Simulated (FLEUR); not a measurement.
## How all numerical settings together moves the magnetism of BeCo

Two starts of BeCo are run at each rung of all numerical settings together. Which rung is enough?

Calculated with FLEUR MaX-R8.1; PBE; all-electron FLAPW, Dirac cores, scalar-relativistic bands.

## 1. The structure

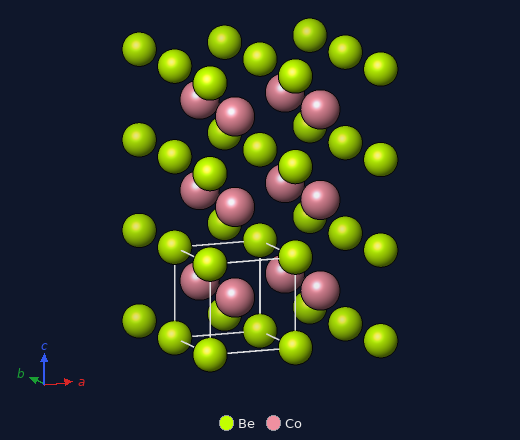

Start, viewed slightly off an axis; beryllium green, cobalt pink. 2×2×3 cells are drawn. Some periodic images of atoms are drawn too.

## 2. Rung 1 (Kmax 2.6 1/bohr, mesh 4×4×4), start ferro +

Kmax, the angular cutoffs and the mesh rise along the ladder, not all at every rung.

inpgen writes inp.xml from crystal.txt; cutoffs, mixing, functional, smearing and local orbitals are then set in the file. The k list default-1 (kpts.xml, not shown) is a Γ-centred 4×4×4 mesh; where the ranks do not divide the number of points, some are split in two of half the weight.

Input file inp.xml:

```
<?xml version="1.0" encoding="UTF-8" standalone="no"?>
<fleurInput fleurInputVersion="0.39">
   <comment>
      BeCo
   </comment>
   <calculationSetup>
      <cutoffs Kmax="2.6" Gmax="7.8" GmaxXC="7.8" numbands="0"/>
      <scfLoop itmax="90" minDistance="0.00002" maxIterBroyd="15" imix="Anderson" alpha="0.05" precondParam="0.0" spinf="2.0" sdNocoIR="T"/>
      <coreElectrons ctail="T" frcor="F" kcrel="0" coretail_lmax="0"/>
      <xcFunctional name="pbe" relativisticCorrections="F"/>
      <magnetism jspins="2"/>
      <soc l_soc="F" theta="0.0" phi="0.0" spav="F"/>
      <expertModes spex="0" secvar="F"/>
      <geometryOptimization l_f="F" forcealpha="1.0" forcemix="BFGS" epsdisp="0.00001" epsforce="0.00001"/>
      <ldaU l_linMix="F" mixParam="0.05" spinf="1.0"/>
   </calculationSetup>
   <cell>
      <bzIntegration valenceElectrons="19.0" mode="hist" fermiSmearingEnergy="0.00183747">
         <kPointListSelection listName="default-1"/>
         <xi:include xmlns:xi="http://www.w3.org/2001/XInclude" href="kpts.xml"> </xi:include>
      </bzIntegration>
      <xi:include xmlns:xi="http://www.w3.org/2001/XInclude" href="sym.xml"> </xi:include>
      <bulkLattice scale="1.0">
         <bravaisMatrix>
            <row-1>    4.9246262807075993     0.0000000000000000     0.0000000000000000</row-1>
            <row-2>    0.0000000000000000     4.9246262807075993     0.0000000000000000</row-2>
            <row-3>    0.0000000000000000     0.0000000000000000     4.9246262807075993</row-3>
         </bravaisMatrix>
      </bulkLattice>
   </cell>
   <atomSpecies>
      <species name="Beryllium (Be)" element="Be" atomicNumber="4">
         <mtSphere radius="1.5" gridPoints="497" logIncrement="0.02"/>
         <atomicCutoffs lmax="6" lnonsphr="4"/>
         <electronConfig flipSpins="F">
            <coreConfig>(1s1/2)</coreConfig>
            <valenceConfig>(2s1/2)</valenceConfig>
         </electronConfig>
         <energyParameters s="2" p="2" d="3" f="4"/>
      </species>
      <species name="Cobalt (Co2.001" element="Co" atomicNumber="27">
         <mtSphere radius="2.4" gridPoints="793" logIncrement="0.015"/>
         <atomicCutoffs lmax="6" lnonsphr="4"/>
         <electronConfig flipSpins="F">
            <coreConfig>(1s1/2) (2s1/2) (2p1/2) (2p3/2)</coreConfig>
            <valenceConfig>(3s1/2) (3p1/2) (3p3/2) (4s1/2) (3d3/2) (3d5/2)</valenceConfig>
            <stateOccupation state="(3d3/2)" spinUp="1.5005" spinDown="1.2995"/>
            <stateOccupation state="(3d5/2)" spinUp="3.0" spinDown="1.2"/>
         </electronConfig>
         <energyParameters s="4" p="4" d="3" f="4"/>
         <lo type="SCLO" l="0" n="3" eDeriv="0"/>
         <lo type="SCLO" l="1" n="3" eDeriv="0"/>
      </species>
   </atomSpecies>
   <atomGroups>
      <atomGroup species="Beryllium (Be)">
         <relPos label="                   1">.0000000000 .0000000000 .0000000000</relPos>
         <force calculate="T" relaxXYZ="TTT"/>
      </atomGroup>
      <atomGroup species="Cobalt (Co2.001">
         <relPos label="                   2">1.000/2.000 1.000/2.000 1.000/2.000</relPos>
         <force calculate="T" relaxXYZ="TTT"/>
      </atomGroup>
   </atomGroups>
   <output dos="F" band="F" slice="F">
      <bandDOS minEnergy="-.5*Htr" maxEnergy="0.5*Htr" sigma="0.015" storeEVData="T"/>
      <plotting iplot="0" polar="F">
         <plot TwoD="T" vec1="  1.0  0.0  0.0" vec2="  0.0  1.0  0.0" vec3="  0.0  0.0  1.0" zero="  0.0  0.0  0.0" file="plot"/>
      </plotting>
      <moessbauerParams electricFieldGradient="F" isomerShift="F" coreHyperfine="F" valenceHyperfine="F"/>
   </output>
</fleurInput>
```

Input file crystal.txt:

```
BeCo
&input film=F cartesian=F /
2.60600000000  0.00000000000  0.00000000000
0.00000000000  2.60600000000  0.00000000000
0.00000000000  0.00000000000  2.60600000000
1.8897261246
1.0 1.0 1.0

2
4 0.00000000000  0.00000000000  0.00000000000
27 0.50000000000  0.50000000000  0.50000000000 : 2.001

&kpt div1=4 div2=4 div3=4 gamma=T /
```

On the command line:

```sh
$ OMP_NUM_THREADS=1 inpgen -f crystal.txt > inpgen.log  # inp.xml is then edited as shown
$ OMP_NUM_THREADS=1 mpirun -n 4 fleur_MPI > fleur.log
```

What it wrote:

```text
Welcome to FLEUR        (www.flapw.de)
      MaX-Release 8.1          (www.max-centre.eu)

 ========== k-point set info ==========
 Selected k-point list: default-1
 k-point list type: mesh
 0 x 0 x 0
 Number of k points: 12

 ------------Calculation Setup---------------------------
 Number of MPI-tasks      :            4
 Number of PE/node        :            4
 Number of OMP-threads    :            1
 k-points in parallel     :            4
 pe's per k-point         :            1
 No of k-point loops      :            3
 Eigenvalue solver        :       lapack
 Number of basis functions:           52
 Approximate size of matrices (H+S) per k-point:         0.000 GB
 --------------------------------------------------------
Nuclear radius smaller than smallest radial mesh point for atom type 1 -- skipping its core isomer shift
 Iteration:     1   Distance:      24.55367362 me/bohr^3
Nuclear radius smaller than smallest radial mesh point for atom type 1 -- skipping its core isomer shift
 Iteration:     2   Distance:      24.49286867 me/bohr^3
Nuclear radius smaller than smallest radial mesh point for atom type 1 -- skipping its core isomer shift
 Iteration:     3   Distance:      27.64856923 me/bohr^3
Nuclear radius smaller than smallest radial mesh point for atom type 1 -- skipping its core isomer shift
 Iteration:     4   Distance:      30.52577680 me/bohr^3
Nuclear radius smaller than smallest radial mesh point for atom type 1 -- skipping its core isomer shift
 Iteration:     5   Distance:       7.94942516 me/bohr^3
Nuclear radius smaller than smallest radial mesh point for atom type 1 -- skipping its core isomer shift
 Iteration:     6   Distance:       7.94823435 me/bohr^3
Nuclear radius smaller than smallest radial mesh point for atom type 1 -- skipping its core isomer shift
 Iteration:     7   Distance:       6.04199096 me/bohr^3
Nuclear radius smaller than smallest radial mesh point for atom type 1 -- skipping its core isomer shift
 Iteration:     8   Distance:       5.18562082 me/bohr^3
Nuclear radius smaller than smallest radial mesh point for atom type 1 -- skipping its core isomer shift
 Iteration:     9   Distance:       2.62938551 me/bohr^3
Nuclear radius smaller than smallest radial mesh point for atom type 1 -- skipping its core isomer shift
 Iteration:    10   Distance:       6.48342258 me/bohr^3
Nuclear radius smaller than smallest radial mesh point for atom type 1 -- skipping its core isomer shift
 Iteration:    11   Distance:       2.66098359 me/bohr^3
Nuclear radius smaller than smallest radial mesh point for atom type 1 -- skipping its core isomer shift
 Iteration:    12   Distance:       2.73216741 me/bohr^3
Nuclear radius smaller than smallest radial mesh point for atom type 1 -- skipping its core isomer shift
 Iteration:    13   Distance:       3.11523206 me/bohr^3
Nuclear radius smaller than smallest radial mesh point for atom type 1 -- skipping its core isomer shift
 Iteration:    14   Distance:       5.79711757 me/bohr^3
Nuclear radius smaller than smallest radial mesh point for atom type 1 -- skipping its core isomer shift
 Iteration:    15   Distance:       0.90244834 me/bohr^3
Nuclear radius smaller than smallest radial mesh point for atom type 1 -- skipping its core isomer shift
 Iteration:    16   Distance:       0.86631571 me/bohr^3
Nuclear radius smaller than smallest radial mesh point for atom type 1 -- skipping its core isomer shift
 Iteration:    17   Distance:       0.69992216 me/bohr^3
Nuclear radius smaller than smallest radial mesh point for atom type 1 -- skipping its core isomer shift
 Iteration:    18   Distance:       0.13300811 me/bohr^3
Nuclear radius smaller than smallest radial mesh point for atom type 1 -- skipping its core isomer shift
 Iteration:    19   Distance:       0.11203746 me/bohr^3
Nuclear radius smaller than smallest radial mesh point for atom type 1 -- skipping its core isomer shift
 Iteration:    20   Distance:       0.10460302 me/bohr^3
Nuclear radius smaller than smallest radial mesh point for atom type 1 -- skipping its core isomer shift
 Iteration:    21   Distance:       0.05566029 me/bohr^3
Nuclear radius smaller than smallest radial mesh point for atom type 1 -- skipping its core isomer shift
 Iteration:    22   Distance:       0.08989530 me/bohr^3
Nuclear radius smaller than smallest radial mesh point for atom type 1 -- skipping its core isomer shift
 Iteration:    23   Distance:       0.01792517 me/bohr^3
Nuclear radius smaller than smallest radial mesh point for atom type 1 -- skipping its core isomer shift
 Iteration:    24   Distance:       0.02308185 me/bohr^3
Nuclear radius smaller than smallest radial mesh point for atom type 1 -- skipping its core isomer shift
 Iteration:    25   Distance:       0.00361998 me/bohr^3
Nuclear radius smaller than smallest radial mesh point for atom type 1 -- skipping its core isomer shift
 Iteration:    26   Distance:       0.00541500 me/bohr^3
Nuclear radius smaller than smallest radial mesh point for atom type 1 -- skipping its core isomer shift
 Iteration:    27   Distance:       0.00014539 me/bohr^3
Nuclear radius smaller than smallest radial mesh point for atom type 1 -- skipping its core isomer shift
 Iteration:    28   Distance:       0.00002161 me/bohr^3
Nuclear radius smaller than smallest radial mesh point for atom type 1 -- skipping its core isomer shift
 Iteration:    29   Distance:       0.00000792 me/bohr^3

 ********************************************************************
 Run finished successfully
 Stop message:
   all done
 ********************************************************************

--- out.xml (last complete iteration) ---
<iteration numberForCurrentRun="   29" overallNumber="   29">
         [... left out ...]
         <bandgap value="0.1660102474" units="eV"/>
         <sumValenceSingleParticleEnergies value="-15.5902628490" units="Htr"/>
         <FermiEnergy value="0.2679666097" units="Htr"/>
         <valenceDensity>
            <mtCharges spin="1">
               <mtCharge atomType="1" total="0.2192376" s="0.0878269" p="0.1242881" d="0.0054532" f="0.0013023"/>
               <mtCharge atomType="2" total="8.2774811" s="1.2419128" p="3.2686153" d="3.7489366" f="0.0122883"/>
            </mtCharges>
            <mtCharges spin="2">
               <mtCharge atomType="1" total="0.2192375" s="0.0878269" p="0.1242881" d="0.0054532" f="0.0013023"/>
               <mtCharge atomType="2" total="8.2774833" s="1.2419128" p="3.2686152" d="3.7489389" f="0.0122883"/>
            </mtCharges>
            <spinDependentCharge spin="1" total="9.4999990" interstitial="1.0032804" mtSpheres="8.4967187"/>
            <spinDependentCharge spin="2" total="9.5000010" interstitial="1.0032802" mtSpheres="8.4967208"/>
            <totalCharge value="19.0000000000"/>
         </valenceDensity>
         [... left out ...]
         <magneticMomentsInMTSpheres units="muBohr">
            <globalMagMoment atomType="1" vec="0.00000   0.00000   0.00000"/>
            <localMagMoment atomType="1" vec="0.00000   0.00000   0.00000"/>
            <globalMagMoment atomType="2" vec="0.00000   0.00000   0.00000"/>
            <localMagMoment atomType="2" vec="0.00000   0.00000   0.00000"/>
         </magneticMomentsInMTSpheres>
         [... left out ...]
         <totalEnergy value="    -1408.1902273542" units="Htr">
            <sumOfEigenvalues value="     -810.8222381302">
               <coreElectrons value="-795.2319752812"/>
               <valenceElectrons value="-15.5902628490"/>
            </sumOfEigenvalues>
            <densityCoulombPotentialIntegral value="-2158.2540090399"/>
            <densityEffectivePotentialIntegral value="-2239.4722482932"/>
            <chargeDenXCDenIntegral value="-62.5808972064"/>
            <FockExchangeEnergyValence value="0.0000000000"/>
            <FockExchangeEnergyCore value="0.0000000000"/>
         [... left out ...]
            <tkbTimesEntropy value="0.0003488312"/>
            <freeEnergy value="-1408.1905761853"/>
            <extrapolationTo0K value="-1408.1904017698"/>
         </totalEnergy>
         <densityConvergence units="me/bohr^3">
            <chargeDensity spin="1" distance="0.0000033740"/>
            <chargeDensity spin="2" distance="0.0000047476"/>
            <overallChargeDensity distance="0.0000022505"/>
            <spinDensity distance="0.0000079236"/>
         </densityConvergence>
      </iteration>
```

It took 5.5 s on 4 MPI ranks of Intel Xeon Platinum 8488C (Sapphire Rapids), shared host; peak memory 0.19 GiB.

The spin moment in the muffin-tin sphere vanishes on all atoms.

This step gave:

```yaml
free_energy: -38318.8177 eV
program_s_band_gap_on_this_mesh_in_a_metal_only_a_level_spacing: 0.1660 eV
final_state: non-magnetic
```

After 29 cycles the seed has died away: no moment is left.

## 3. Rung 1 (Kmax 2.6 1/bohr, mesh 2×4×4), start antiferro q=(1/2,1/2,1/2) +-

The second start gives the energy difference between the two end states, the quantity that is followed up the ladder. Its q is in fractions of the primitive cell's reciprocal vectors.

The k list default-1 (kpts.xml, not shown) is a Γ-centred 2×4×4 mesh.

Edit inp.xml of step 2 so:

```diff
@@ -17,3 +17,3 @@
    <cell>
-      <bzIntegration valenceElectrons="19.0" mode="hist" fermiSmearingEnergy="0.00183747">
+      <bzIntegration valenceElectrons="38.0" mode="hist" fermiSmearingEnergy="0.00183747">
          <kPointListSelection listName="default-1"/>
@@ -24,5 +24,5 @@
          <bravaisMatrix>
-            <row-1>    4.9246262807075993     0.0000000000000000     0.0000000000000000</row-1>
-            <row-2>    0.0000000000000000     4.9246262807075993     0.0000000000000000</row-2>
-            <row-3>    0.0000000000000000     0.0000000000000000     4.9246262807075993</row-3>
+            <row-1>    9.8492525614151987     0.0000000000000000     0.0000000000000000</row-1>
+            <row-2>    4.9246262807075993     4.9246262807075993     0.0000000000000000</row-2>
+            <row-3>    4.9246262807075993     0.0000000000000000     4.9246262807075993</row-3>
          </bravaisMatrix>
@@ -53,2 +53,15 @@
       </species>
+      <species name="Cobalt (Co-2.001" element="Co" atomicNumber="27">
+         <mtSphere radius="2.4" gridPoints="793" logIncrement="0.015"/>
+         <atomicCutoffs lmax="6" lnonsphr="4"/>
+         <electronConfig flipSpins="F">
+            <coreConfig>(1s1/2) (2s1/2) (2p1/2) (2p3/2)</coreConfig>
+            <valenceConfig>(3s1/2) (3p1/2) (3p3/2) (4s1/2) (3d3/2) (3d5/2)</valenceConfig>
+            <stateOccupation state="(3d3/2)" spinUp="1.2995" spinDown="1.5005"/>
+            <stateOccupation state="(3d5/2)" spinUp="1.2" spinDown="3.0"/>
+         </electronConfig>
+         <energyParameters s="4" p="4" d="3" f="4"/>
+         <lo type="SCLO" l="0" n="3" eDeriv="0"/>
+         <lo type="SCLO" l="1" n="3" eDeriv="0"/>
+      </species>
    </atomSpecies>
@@ -56,3 +69,4 @@
       <atomGroup species="Beryllium (Be)">
-         <relPos label="                   1">.0000000000 .0000000000 .0000000000</relPos>
+         <relPos label="                   1">-1.000/4.000 .0000000000 .0000000000</relPos>
+         <relPos label="                   2">1.000/4.000 .0000000000 .0000000000</relPos>
          <force calculate="T" relaxXYZ="TTT"/>
@@ -60,3 +74,7 @@
       <atomGroup species="Cobalt (Co2.001">
-         <relPos label="                   2">1.000/2.000 1.000/2.000 1.000/2.000</relPos>
+         <relPos label="                   3">1.000/2.000 1.000/2.000 1.000/2.000</relPos>
+         <force calculate="T" relaxXYZ="TTT"/>
+      </atomGroup>
+      <atomGroup species="Cobalt (Co-2.001">
+         <relPos label="                   4">.0000000000 1.000/2.000 1.000/2.000</relPos>
          <force calculate="T" relaxXYZ="TTT"/>
```

Input file crystal.txt:

```
BeCo
&input film=F cartesian=F /
5.21200000000  0.00000000000  0.00000000000
2.60600000000  2.60600000000  0.00000000000
2.60600000000  0.00000000000  2.60600000000
1.8897261246
1.0 1.0 1.0

4
4 0.00000000000  0.00000000000  0.00000000000
4 0.50000000000  0.00000000000  0.00000000000
27 0.75000000000  0.50000000000  0.50000000000 : 2.001
27 0.25000000000  0.50000000000  0.50000000000 : -2.001

&kpt div1=2 div2=4 div3=4 gamma=T /
```

What it wrote:

```text
[banner, memory and clock lines left out]
Welcome to FLEUR        (www.flapw.de)
      MaX-Release 8.1          (www.max-centre.eu)

 ========== k-point set info ==========
 Selected k-point list: default-1
 k-point list type: mesh
 0 x 0 x 0
 Number of k points: 12

 [... set-up left out ...]
 Iteration:     1   Distance:      27.61112984 me/bohr^3
Nuclear radius smaller than smallest radial mesh point for atom type 1 -- skipping its core isomer shift
 Iteration:     2   Distance:      27.10827012 me/bohr^3
Nuclear radius smaller than smallest radial mesh point for atom type 1 -- skipping its core isomer shift
 Iteration:     3   Distance:      25.02946756 me/bohr^3
Nuclear radius smaller than smallest radial mesh point for atom type 1 -- skipping its core isomer shift
 Iteration:     4   Distance:       9.59253014 me/bohr^3
Nuclear radius smaller than smallest radial mesh point for atom type 1 -- skipping its core isomer shift
 Iteration:     5   Distance:       9.76578343 me/bohr^3
Nuclear radius smaller than smallest radial mesh point for atom type 1 -- skipping its core isomer shift
 Iteration:     6   Distance:      10.31084745 me/bohr^3
Nuclear radius smaller than smallest radial mesh point for atom type 1 -- skipping its core isomer shift
 Iteration:     7   Distance:       2.95738563 me/bohr^3
Nuclear radius smaller than smallest radial mesh point for atom type 1 -- skipping its core isomer shift
 Iteration:     8   Distance:       2.33660197 me/bohr^3
Nuclear radius smaller than smallest radial mesh point for atom type 1 -- skipping its core isomer shift
[... lines left out ...]
Nuclear radius smaller than smallest radial mesh point for atom type 1 -- skipping its core isomer shift
 Iteration:    19   Distance:       0.01140521 me/bohr^3
[...]
Nuclear radius smaller than smallest radial mesh point for atom type 1 -- skipping its core isomer shift
 Iteration:    22   Distance:       0.00020575 me/bohr^3
Nuclear radius smaller than smallest radial mesh point for atom type 1 -- skipping its core isomer shift
 Iteration:    23   Distance:       0.00004183 me/bohr^3
Nuclear radius smaller than smallest radial mesh point for atom type 1 -- skipping its core isomer shift
 Iteration:    24   Distance:       0.00000974 me/bohr^3

 ********************************************************************
 Run finished successfully
 Stop message:
   all done
 ********************************************************************

--- out.xml (last complete iteration) ---
<iteration numberForCurrentRun="   24" overallNumber="   24">
         [... left out ...]
         <bandgap value="0.0000149327" units="eV"/>
         <sumValenceSingleParticleEnergies value="-31.1807608465" units="Htr"/>
         <FermiEnergy value="0.2679642898" units="Htr"/>
         [... left out ...]
         <magneticMomentsInMTSpheres units="muBohr">
            <globalMagMoment atomType="1" vec="0.00000   0.00000   0.00000"/>
            <globalMagMoment atomType="2" vec="0.00000   0.00000   0.00000"/>
            <globalMagMoment atomType="3" vec="0.00000   0.00000   0.00000"/>
         </magneticMomentsInMTSpheres>
         [... left out ...]
         <totalEnergy value="    -2816.3804652511" units="Htr">
            <sumOfEigenvalues value="    -1621.6448305089">
               <coreElectrons value="-1590.4640696623"/>
               <valenceElectrons value="-31.1807608465"/>
            </sumOfEigenvalues>
         [... left out ...]
            <freeEnergy value="-2816.3811587918"/>
            <extrapolationTo0K value="-2816.3808120214"/>
         </totalEnergy>
         <densityConvergence units="me/bohr^3">
            <chargeDensity spin="1" distance="0.0000064341"/>
            <chargeDensity spin="2" distance="0.0000064823"/>
            <overallChargeDensity distance="0.0000097398"/>
            <spinDensity distance="0.0000084837"/>
         </densityConvergence>
      </iteration>
```

Wall time 6.5 s (4 MPI ranks); peak memory 0.21 GiB.

The spin moment in the muffin-tin sphere vanishes on all atoms.

Read from the output:

```
free energy                                                       : -76637.6355 eV
program's band gap on this mesh (in a metal only a level spacing) : 1.49e-5 eV
final state                                                       : non-magnetic
```

This start lies -0.1 meV a seeded atom from the first; its moments have collapsed.

(Continued in part 2 of 3.)

[Logs and program files are shortened in this print: banners, set-up blocks, solver, clock and traceback lines can be left out without a mark of their own.]

[Logs are printed without paths, hosts, clocks, repeated set-up lines and the standing remarks that a program may print on its own settings, such as how far it seeks lower states.]

[Hosts, paths, dates, database ids (printed as entryN), source tags and the programs' standing remarks are cut or masked in the printed files.]

[Where a cell is said to come from a database of computed structures, the database is the Materials Project.]
